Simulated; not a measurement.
Atomic calculation, with input and output: Ir⁷⁺

The Ir⁷⁺ ion in the configuration [Kr] 4d10 4f14 5s1 5p6 5d3 (high spin). Computed at this level: non-relativistic Kohn-Sham, PBE, spin-polarised, spherical densities, point nucleus (the in-house radial solver).

### The input
```
Z 77
configuration [Kr] 4d10 4f14 5s1 5p6 5d3
relativity non-relativistic
functional pbe,pbe
spin polarised
nucleus point
```

Energies in input and log are in hartree, lengths in bohr.

### Log
```
1s      1   1.0000       -2549.48650853
2s      1   1.0000        -426.27800063
2p      1   3.0000        -409.51275254
3s      1   1.0000        -101.82239782
3p      1   3.0000         -93.97236441
3d      1   5.0000         -79.33646396
4s      1   1.0000         -24.16442149
4p      1   3.0000         -20.81866814
4d      1   5.0000         -14.68860911
4f      1   7.0000          -6.54479894
5s      1   1.0000          -6.57740091
5p      1   3.0000          -5.49300276
5d      1   3.0000          -3.71440774
1s      2   1.0000       -2549.48115247
2s      2   1.0000        -426.26214079
2p      2   3.0000        -409.49973986
3s      2   1.0000        -101.81433099
3p      2   3.0000         -93.96399958
3d      2   5.0000         -79.32483399
4s      2   1.0000         -24.14805236
4p      2   3.0000         -20.80113849
4d      2   5.0000         -14.66756916
4f      2   7.0000          -6.51454011
5s      2   0.0000          -6.43269933
5p      2   3.0000          -5.34298952
5d      2   0.0000          -3.56537413
Etot -16795.22641069366
Ekin 16791.264022037438
Encl -39727.45555476656
Eh 6464.926555474589
Exc -323.96143343912627
err 1.4209629639933827e-08
it 14
```

### Slater integrals of the outer shells (hartree)

```csv
integral,value
"F0(5d,5d)",0.6837
"F2(5d,5d)",0.3684
"F4(5d,5d)",0.2503
"F0(5d,5p)",0.7363
"F2(5d,5p)",0.3894
"G1(5d,5p)",0.4855
"G3(5d,5p)",0.3061
"F0(5d,4f)",0.8624
"F2(5d,4f)",0.2245
"F4(5d,4f)",0.1087
"G1(5d,4f)",0.0745
"G3(5d,4f)",0.0723
"G5(5d,4f)",0.0585
"F0(5d,5s)",0.7545
"G2(5d,5s)",0.3634
"F0(5p,5p)",0.8075
"F2(5p,5p)",0.4409
"F0(5p,4f)",0.9928
"F2(5p,4f)",0.3034
"G2(5p,4f)",0.1092
```

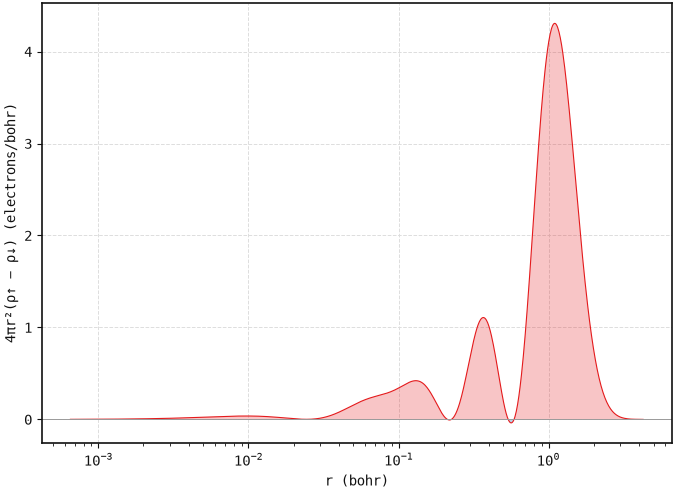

The radial spin density. The curve integrates to 4 unpaired electrons, held by 5s (+1) and 5d (+3). Its largest value, 4.31 electrons/bohr, lies near r = 1.1 bohr. Regions of the opposite sign are negligible. At the nucleus the spin density is 173 bohr⁻³.

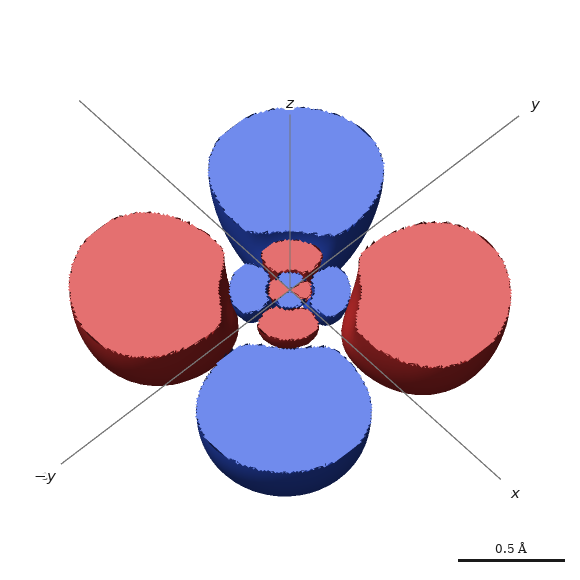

The 5d(xy) orbital of down spin. The surface of constant |ψ| that holds about 80 % of the electron is drawn, red where ψ is positive and blue where it is negative, with the half in front of the xy plane cut away and the cut face painted. The radial function comes from the spherical calculation and is multiplied by a real spherical harmonic; the overall sign is chosen so that the largest lobe of P(r) is positive. It has the nodal planes xz and yz and 2 radial nodes, at r = 0.202 and 0.582 bohr. The outermost maximum of P² lies at 1.17 bohr, ⟨r⟩ = 1.32 bohr, 90 % of the charge lies within 1.93 bohr, and the eigenvalue is −97.0 eV (the orbital is empty).

### Summary

```
                       quantity                      value
                        outcome                  converged
                   total energy        −16795.2264 hartree
                 kinetic energy         16791.2640 hartree
        electron–nucleus energy        −39727.4556 hartree
                 Hartree energy          6464.9266 hartree
    exchange–correlation energy        −323.961433 hartree
radius at density 0.001 e/bohr³                  2.71 bohr
                 SCF iterations                         14
                       hardware  1 CPU thread, shared host
```

### Remarks

Relativity is left out, which matters for an atom this heavy.

The run behind this took 0.28 s (wall time) on one thread (processor not recorded).
